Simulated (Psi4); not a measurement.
**M06-2X/cc-pVDZ run of AsF3 (arsenic trifluoride)**

What is the vertical singlet–triplet gap of AsF3 (arsenic trifluoride) at M06-2X/cc-pVDZ? 

The results are computed with Psi4 1.11.

10 further runs of the same task are left out: 10 that didn't finish.

**The experiment to reproduce.**

NIST CCCBDB quotes, for the gas: dipole moment 2.59 D.

How close the calculation comes is told below.

## Step 1: Starting point

The species is AsF3 (4 atoms), meant as a singlet with charge 0. SMILES: `F[As](F)F`. Geometry: relaxed at PBE0-D4/def2-TZVP.

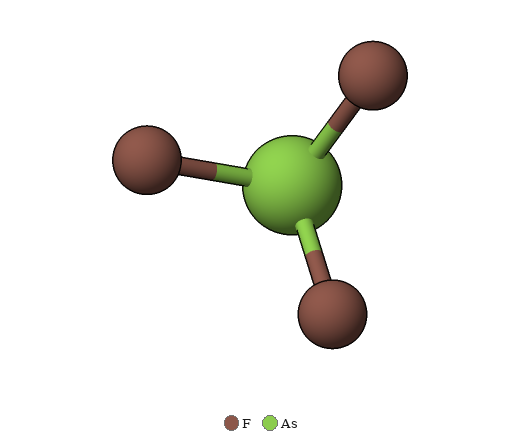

Viewed from a chosen angle; fluorine brown, arsenic green.

## Step 2: The energy at M06-2X/cc-pVDZ

asf3_ase.py

```python
import numpy as np
from ase.calculators.psi4 import Psi4
from ase import Atoms

mol = Atoms(['F', 'As', 'F', 'F'], positions=[
    [-0.445870, 0.395590, 1.362650],
    [-0.461950, -0.457240, -0.125630],
    [1.203970, -0.865930, -0.112740],
    [-0.296160, 0.927580, -1.124280],
])
calc = Psi4(atoms=mol, method='m06-2x', basis='cc-pVDZ', memory='2200MB', num_threads=1, charge=0, multiplicity=1, label='asf3')
calc.psi4.set_options({'puream': True, 'e_convergence': 1e-09, 'd_convergence': 1e-08, 'scf_type': 'pk', 'dft_radial_points': 99, 'dft_spherical_points': 590})
mol.calc = calc

print(f'energy: {mol.get_potential_energy():.6f} eV')
```

Launch:

```console
$ python asf3_ase.py
```

asf3.dat:

```text
[...]
  Running in c1 symmetry.
[...]
  Nuclear repulsion =  325.340009706749868
[...]
  Multiplicity = 1
[...]
  Nalpha       = 30
  Nbeta        = 30
[...]
    Number of basis functions: 69
[...]
   @RKS iter   1: -2535.12202268261763   -3.62030e+00   1.28350e-02 DIIS/ADIIS
[...]
   @RKS iter  11: -2535.36770905772028    3.63798e-12   1.09001e-09 DIIS
[...]
    Orbital Energies [Eh]
    ---------------------
    Doubly Occupied:
       1A   -428.379582     2A    -54.788762     3A    -49.081219
       4A    -49.081219     5A    -49.079831     6A    -25.268021
       7A    -25.268016     8A    -25.268000     9A     -7.447747
      10A     -5.496736    11A     -5.496736    12A     -5.489744
      13A     -1.999150    14A     -1.999149    15A     -1.991798
      16A     -1.991798    17A     -1.988510    18A     -1.371487
      19A     -1.329132    20A     -1.329120    21A     -0.745372
      22A     -0.601901    23A     -0.601899    24A     -0.578433
      25A     -0.540762    26A     -0.540754    27A     -0.511458
      28A     -0.511439    29A     -0.504741    30A     -0.402802
[...]
  @RKS Final Energy: -2535.36770905772028
   => Energetics <=
    Nuclear Repulsion Energy =            325.3400097067498677
    One-Electron Energy =               -4178.7648273558734218
    Two-Electron Energy =                1372.2711662750168671
    DFT Exchange-Correlation Energy =     -54.2140576836134755
    Empirical Dispersion Energy =           0.0000000000000000
    VV10 Nonlocal Energy =                  0.0000000000000000
    Total Energy =                      -2535.3677090577202762
[...]
 Multipole Moments:
 ------------------------------------------------------------------------------------
     Multipole            Electronic (a.u.)      Nuclear  (a.u.)        Total (a.u.)
 ------------------------------------------------------------------------------------
 L = 1.  Multiply by 2.5417464519 to convert [e a0] to [Debye]
 Dipole X            :         -1.9524441            1.2532689           -0.6991752
 Dipole Y            :         -1.9325379            1.2404974           -0.6920405
 Dipole Z            :         -0.5309581            0.3408356           -0.1901225
 Magnitude           :                                                    1.0019544
[...]
```

On the terminal:

```text
energy: -68990.869445 eV
```

Wall time 54 s (1 thread of Intel Xeon at 2.50GHz (Skylake/Cascade Lake), shared host); peak memory 1.4 GiB.

## Step 3: The triplet

job.py

```python
import psi4

psi4.set_memory('2200 MB')
psi4.set_num_threads(1)
psi4.core.set_output_file('run.log', False)

m = psi4.geometry("""
0 3
F     -0.84257219     0.74755676     2.57503530
As    -0.87295898    -0.86405837    -0.23740629
F      2.27517356    -1.63637054    -0.21304772
F     -0.55966129     1.75287216    -2.12458129
units bohr
symmetry c1
no_reorient
no_com
""")

options = {'basis': 'cc-pVDZ', 'reference': 'uks', 'puream': True, 'e_convergence': 1e-09, 'd_convergence': 1e-08, 'scf_type': 'pk', 'dft_radial_points': 99, 'dft_spherical_points': 590, 'maxiter': 100}
psi4.set_options(options)

result, w = psi4.energy('m06-2x', molecule=m, return_wfn=True)
psi4.oeprop(w, 'MULLIKEN_CHARGES', 'LOWDIN_CHARGES', 'DIPOLE')
print(f'm06-2x energy: {result:.10f} Eh')
for k, v in sorted(psi4.core.scalar_variables().items()):
    print(f'{k:45s} {v:18.10f}')
```

Launch:

```console
$ python job.py
```

run.log, cut to the lines that bear on the results:

```text
[...]
  Running in c1 symmetry.
[...]
  Nuclear repulsion =  325.340010159981830
[...]
  Multiplicity = 3
[...]
  Nalpha       = 31
  Nbeta        = 29
[...]
    Number of basis functions: 69
[...]
   @UKS iter   1: -2534.87085980704160   -3.36914e+00   1.29054e-02 DIIS/ADIIS
[...]
   @UKS iter  24: -2535.14428329734483   -1.72804e-11   9.17300e-09 DIIS
[...]
   @S^2 Observed:                2.005821557E+00
[...]
  @UKS Final Energy: -2535.14428329734483
   => Energetics <=
    Nuclear Repulsion Energy =            325.3400101599818299
    One-Electron Energy =               -4177.9517354147883452
    Two-Electron Energy =                1371.6722464969179782
    DFT Exchange-Correlation Energy =     -54.2048045394560702
    Empirical Dispersion Energy =           0.0000000000000000
    VV10 Nonlocal Energy =                  0.0000000000000000
    Total Energy =                      -2535.1442832973448276
[...]
 Multipole Moments:
 ------------------------------------------------------------------------------------
     Multipole            Electronic (a.u.)      Nuclear  (a.u.)        Total (a.u.)
 ------------------------------------------------------------------------------------
 L = 1.  Multiply by 2.5417464519 to convert [e a0] to [Debye]
 Dipole X            :         20.1850270          -20.9511856           -0.7661586
 Dipole Y            :         20.0488083          -20.7374008           -0.6885925
 Dipole Z            :          5.6123767           -5.6977510           -0.0853742
 Magnitude           :                                                    1.0336573
[...]
  Mulliken Charges: (a.u.)
   Center  Symbol    Alpha    Beta     Spin     Total
       1     F     4.75072  4.56188  0.18884 -0.31261
       2    AS    16.78874 15.24372  1.54502  0.96754
       3     F     4.73023  4.59724  0.13299 -0.32747
       4     F     4.73031  4.59716  0.13315 -0.32747
   Total alpha = 31.00000, Total beta = 29.00000, Total charge =  0.00000
  Lowdin Charges: (a.u.)
   Center  Symbol    Alpha    Beta     Spin     Total
       1     F     4.70933  4.49031  0.21902 -0.19964
       2    AS    16.94998 15.46391  1.48607  0.58610
[...]
```

Standard output:

```text
m06-2x energy: -2535.1442832973 Eh
CURRENT ENERGY                                  -2535.1442832973
CURRENT REFERENCE ENERGY                        -2535.1442832973
DD SOLVATION ENERGY                                 0.0000000000
DFT FUNCTIONAL TOTAL ENERGY                     -2535.1442832973
DFT TOTAL ENERGY                                -2535.1442832973
DFT VV10 ENERGY                                     0.0000000000
DFT XC ENERGY                                     -54.2048045395
GRID ELECTRONS ALPHA                               31.0000007360
GRID ELECTRONS BETA                                29.0000007040
GRID ELECTRONS TOTAL                               60.0000014400
NUCLEAR REPULSION ENERGY                          325.3400101600
ONE-ELECTRON ENERGY                             -4177.9517354148
PCM POLARIZATION ENERGY                             0.0000000000
PE ENERGY                                           0.0000000000
SCF ITERATION ENERGY                            -2535.1442832973
SCF ITERATIONS                                     24.0000000000
SCF TOTAL ENERGY                                -2535.1442832973
TWO-ELECTRON ENERGY                              1371.6722464969
XC GRID RADIAL POINTS                              99.0000000000
XC GRID SPHERICAL POINTS                          590.0000000000
XC GRID TOTAL POINTS                           223124.0000000000
```

Run time: 91 s. Hardware: 1 thread of Intel Xeon at 2.50GHz (Skylake/Cascade Lake), shared host; peak memory 1.4 GiB.

## Step 4: Summary of results

At M06-2X/cc-pVDZ:

| quantity | value |
| --- | --- |
| singlet: total energy | -2535.36771 Eh |
| singlet: dipole moment | 2.55 D |
| singlet: HOMO energy | -10.96 eV |
| singlet: LUMO energy | 0.42 eV |
| singlet: HOMO–LUMO gap | 11.38 eV |
| triplet: total energy | -2535.14428 Eh |
| triplet: dipole moment | 2.63 D |
| triplet: HOMO energy (highest over α and β) | -4.69 eV |
| triplet: ⟨S²⟩ | 2.006 |
| vertical energy of the triplet above the singlet | 6.080 eV |

At this shape the triplet lies 6.08 eV (587 kJ/mol) above the singlet. At M06-2X/cc-pVDZ: Experiment gives 2.59 D for the dipole moment (NIST CCCBDB), so the computed value is 0.04 D (1.7 %) too low.
